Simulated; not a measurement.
# Ag₃O₄: crystal structure

Ag₃O₄ (space group P2₁/c, No. 14), with a = 3.616 Å, b = 9.227 Å, c = 5.677 Å and β = 104.7°. This is the relaxed structure, by r²SCAN.

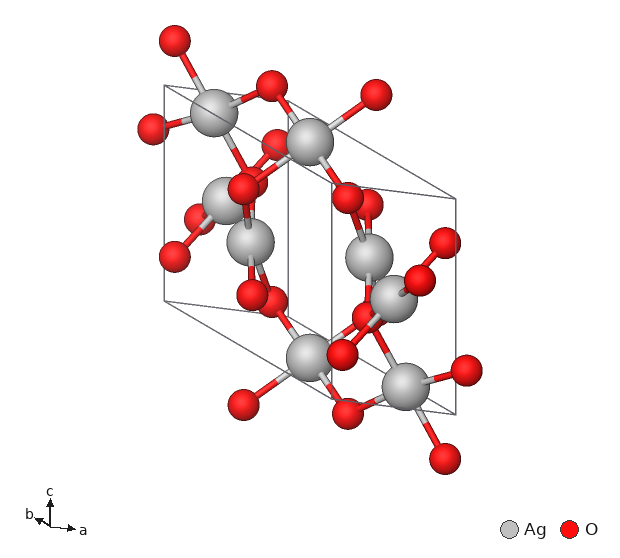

The frame is the conventional cell. Atoms beyond the cell are drawn where they complete the neighbours of those inside.

**By how many O atoms is Ag surrounded, and in which shape?** Four O, in a flat square, 2.03–2.07 Å away.

**And seen from O: to which atoms is it bound?** To three Ag.

**Which formula do these two numbers give?** Each Ag has 4 bonds to O and each O has 3 to Ag, so there are 4/3 O for each Ag: Ag₃O₄.

The structure is taken as given: this run doesn't tell whether it is the form that the compound takes at room conditions.

Run time: 4.3 min on 4 threads of Arm Neoverse V2, shared host (cell relaxation, r2SCAN, Ag3O4, 14 atoms, k-mesh 11×5×7, cutoff 500 eV).
